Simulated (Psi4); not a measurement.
# C3H6O (oxetane): BHLYP/6-31G(d) (spherical functions)

Aim: the vertical ionisation energy of C3H6O (oxetane) at BHLYP/6-31G* (spherical functions), from 2 runs. 

The calculation is run with Psi4 1.11.

**Measured values to compare with.**

From NIST CCCBDB, for the gas: dipole moment 1.94 D.

The runs below are set against these values where they give the same quantity.

## 1. Starting point

C3H6O has 10 atoms, charge 0, and is taken as a singlet. As SMILES, `C1COC1`. The coordinates come from a PBE0-D4/def2-TZVP relaxation.

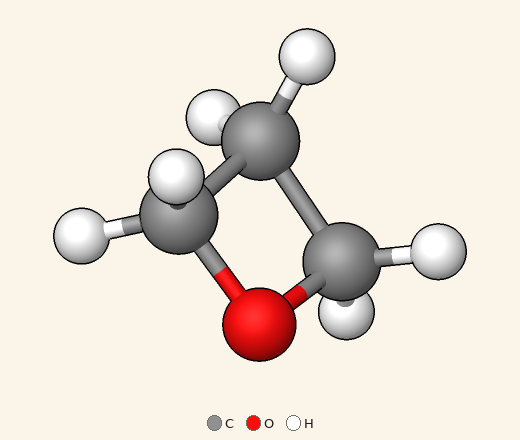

The structure, seen from a chosen angle (carbon grey, oxygen red, hydrogen white).

## 2. Energy and forces at BHLYP/6-31G(d) (spherical functions)

File c3h6o.xyz:

```xyz
10
C3H6O
C     -0.599130     0.517750    -0.075190
C     -0.419380    -0.997090     0.061270
O      1.008280    -0.871970     0.109830
C      0.930030     0.555770     0.001820
H     -1.025190     0.851830    -1.020120
H     -1.121860     1.003500     0.747450
H     -0.819130    -1.441330     0.978800
H     -0.745780    -1.595590    -0.795340
H      1.348230     1.052830     0.883310
H      1.443940     0.924300    -0.891830
```

File run.py:

```python
import psi4

psi4.set_memory(2200000000)
psi4.set_num_threads(1)
psi4.core.set_output_file('c3h6o.out', False)

with open('c3h6o.xyz') as f:
    atoms = ''.join(f.readlines()[2:])
mol = psi4.geometry('0 1\n' + atoms + 'symmetry c1\nno_reorient\nno_com')

psi4.set_options({
    'basis': '6-31G*',
    'reference': 'rks',
    'puream': True,
    'e_convergence': 1e-09,
    'd_convergence': 1e-08,
    'scf_type': 'pk',
    'dft_radial_points': 99,
    'dft_spherical_points': 590,
})

result, w = psi4.gradient('bhhlyp', return_wfn=True)
psi4.oeprop(w, 'WIBERG_LOWDIN_INDICES', 'MAYER_INDICES', 'MULLIKEN_CHARGES', title='BHHLYP')
print('gradient / Eh bohr^-1')
print(result.np.round(6))
print(f'energy = {w.energy():.10f} Eh')
```

Launch:

```bash
$ python run.py
```

c3h6o.out:

```text
[...]
  Running in c1 symmetry.
[...]
  Nuclear repulsion =  128.774432063293631
[...]
  Multiplicity = 1
[...]
  Nalpha       = 16
  Nbeta        = 16
[...]
    Number of basis functions: 68
[...]
   @RKS iter   1:  -192.86719855597332   -3.40464e-01   7.05566e-03 DIIS/ADIIS
[...]
   @RKS iter  10:  -192.98618629056622   -6.19593e-12   3.78728e-09 DIIS
[...]
    Orbital Energies [Eh]
    ---------------------
    Doubly Occupied:
       1A    -19.674689     2A    -10.631193     3A    -10.631191
       4A    -10.588049     5A     -1.172727     6A     -0.852518
       7A     -0.788703     8A     -0.645869     9A     -0.577600
      10A     -0.562195    11A     -0.503606    12A     -0.469460
      13A     -0.442549    14A     -0.389300    15A     -0.368869
      16A     -0.310434
[...]
  @RKS Final Energy:  -192.98618629056622
   => Energetics <=
    Nuclear Repulsion Energy =            128.7744320632936308
    One-Electron Energy =                -516.1799987564473895
    Two-Electron Energy =                 208.4914407696938099
    DFT Exchange-Correlation Energy =     -14.0720603671062392
    Empirical Dispersion Energy =           0.0000000000000000
    VV10 Nonlocal Energy =                  0.0000000000000000
    Total Energy =                       -192.9861862905662235
[...]
 Multipole Moments:
 ------------------------------------------------------------------------------------
     Multipole            Electronic (a.u.)      Nuclear  (a.u.)        Total (a.u.)
 ------------------------------------------------------------------------------------
 L = 1.  Multiply by 2.5417464519 to convert [e a0] to [Debye]
 Dipole X            :        -13.1224619           12.5016155           -0.6208464
 Dipole Y            :         11.3492627          -10.8123326            0.5369301
 Dipole Z            :         -1.4059973            1.3385119           -0.0674854
 Magnitude           :                                                    0.8235888
[...]
  -Total Gradient:
     Atom            X                  Y                   Z
    ------   -----------------  -----------------  -----------------
       1        0.002738336998    -0.002374033701     0.000332923840
       2       -0.001253580095     0.004759796600    -0.000465760184
       3        0.005266780102    -0.004557692696     0.000529453955
       4       -0.004891213792     0.000564352480    -0.000296373859
       5       -0.001091795958     0.000837606326    -0.002950880274
       6       -0.001393011875     0.001312100445     0.002617217345
       7       -0.001707830512    -0.001770465527     0.004018382251
       8       -0.001392319650    -0.002427783422    -0.003746368520
       9        0.001658943047     0.002106983785     0.003865582667
      10        0.002063571373     0.001551029292    -0.003902866229
[...]
  Mulliken Charges: (a.u.)
   Center  Symbol    Alpha    Beta     Spin     Total
       1     C     3.20174  3.20174  0.00000 -0.40348
       2     C     2.99274  2.99274  0.00000  0.01453
       3     O     4.28149  4.28149  0.00000 -0.56298
       4     C     2.99274  2.99274  0.00000  0.01452
       5     H     0.41514  0.41514  0.00000  0.16972
       6     H     0.41529  0.41529  0.00000  0.16942
       7     H     0.42534  0.42534  0.00000  0.14933
       8     H     0.42510  0.42510  0.00000  0.14981
       9     H     0.42533  0.42533  0.00000  0.14933
      10     H     0.42510  0.42510  0.00000  0.14981
[...]
```

On the terminal:

```text
gradient / Eh bohr^-1
[[ 0.002738 -0.002374  0.000333]
 [-0.001254  0.00476  -0.000466]
 [ 0.005267 -0.004558  0.000529]
 [-0.004891  0.000564 -0.000296]
 [-0.001092  0.000838 -0.002951]
 [-0.001393  0.001312  0.002617]
 [-0.001708 -0.00177   0.004018]
 [-0.001392 -0.002428 -0.003746]
 [ 0.001659  0.002107  0.003866]
 [ 0.002064  0.001551 -0.003903]]
energy = -192.9861862906 Eh
```

Run time: 12 s. Hardware: 1 thread of Intel Xeon 6975P-C (Granite Rapids), shared host; peak memory 1.3 GiB.

## 3. The doublet cation: the energy at UBHLYP/6-31G(d) (spherical functions)

c3h6o.xyz is that of step 2.

File c3h6o_ase.py:

```python
import numpy as np
from ase.calculators.psi4 import Psi4
from ase.io import read

a = read('c3h6o.xyz')
calc = Psi4(atoms=a, method='bhhlyp', basis='6-31G*', memory='2200MB', num_threads=1, charge=1, multiplicity=2, label='calc', reference='uks')
calc.psi4.set_options({'puream': True, 'e_convergence': 1e-09, 'd_convergence': 1e-08, 'scf_type': 'pk', 'dft_radial_points': 99, 'dft_spherical_points': 590, 'maxiter': 100})
a.calc = calc

print(f'energy: {a.get_potential_energy():.6f} eV')
```

Launch:

```bash
$ python c3h6o_ase.py
```

calc.dat:

```text
[...]
  Running in c1 symmetry.
[...]
  Nuclear repulsion =  128.774432063293631
[...]
  Multiplicity = 2
[...]
  Nalpha       = 16
  Nbeta        = 15
[...]
    Number of basis functions: 68
[...]
   @UKS iter   1:  -192.57234107734234   -4.56069e-02   4.64827e-03 DIIS/ADIIS
[...]
   @UKS iter  15:  -192.63989611554294   -2.55795e-12   8.23601e-09 DIIS
[...]
   @S^2 Observed:                7.572599082E-01
[...]
    Orbital Energies [Eh]
    ---------------------
    Alpha Occupied:
       1A    -20.103625     2A    -10.898181     3A    -10.898179
       4A    -10.815945     5A     -1.554925     6A     -1.122775
       7A     -1.077844     8A     -0.900813     9A     -0.898779
      10A     -0.860058    11A     -0.825490    12A     -0.737203
      13A     -0.732854    14A     -0.670965    15A     -0.643595
      16A     -0.631195
    Alpha Virtual:
      17A     -0.117152    18A     -0.067508    19A     -0.055712
      20A     -0.052763    21A     -0.003957    22A      0.017310
      23A      0.022132    24A      0.042694    25A      0.092121
[...]
  @UKS Final Energy:  -192.63989611554294
   => Energetics <=
    Nuclear Repulsion Energy =            128.7744320632936308
    One-Electron Energy =                -507.0959106701478731
    Two-Electron Energy =                 199.5518512936728257
    DFT Exchange-Correlation Energy =     -13.8702688023615011
    Empirical Dispersion Energy =           0.0000000000000000
    VV10 Nonlocal Energy =                  0.0000000000000000
    Total Energy =                       -192.6398961155429390
[...]
 Multipole Moments:
 ------------------------------------------------------------------------------------
     Multipole            Electronic (a.u.)      Nuclear  (a.u.)        Total (a.u.)
 ------------------------------------------------------------------------------------
 L = 1.  Multiply by 2.5417464519 to convert [e a0] to [Debye]
 Dipole X            :          1.9440772           -2.2287680           -0.2846908
 Dipole Y            :         -1.6810860            1.9276437            0.2465578
 Dipole Z            :          0.2164546           -0.2378433           -0.0213887
 Magnitude           :                                                    0.3772228
[...]
```

Standard output:

```text
energy: -5241.998577 eV
```

It took 20 s on 1 thread of Intel Xeon 6975P-C (Granite Rapids), shared host; peak memory 1.3 GiB.

## 4. Results

Level: BHLYP/6-31G* (spherical functions).

```
                                          quantity          value
                       singlet C3H6O: total energy  -192.98619 Eh
                      singlet C3H6O: dipole moment         2.09 D
                        singlet C3H6O: HOMO energy       -8.45 eV
                        singlet C3H6O: LUMO energy        3.78 eV
                      singlet C3H6O: HOMO–LUMO gap       12.22 eV
           singlet C3H6O: largest force on an atom     0.359 eV/Å
                      doublet cation: total energy  -192.63990 Eh
doublet cation: HOMO energy (highest over α and β)      -17.18 eV
 doublet cation: LUMO energy (lowest over α and β)      -10.40 eV
                              doublet cation: ⟨S²⟩          0.757
vertical ionisation energy (to the doublet cation)       9.423 eV
```

**Reading.** Removing an electron at fixed nuclei costs 9.42 eV (217 kcal/mol). The largest force (singlet C3H6O) is 0.36 eV/Å: the shape isn't a stationary point for this species at this level. The negative HOMO energy of the first species, 8.45 eV, lies 0.98 eV below that difference. At BHLYP/6-31G*: Experiment gives 1.94 D for the dipole moment (NIST CCCBDB), so the computed value is 0.15 D (8 %) too high.
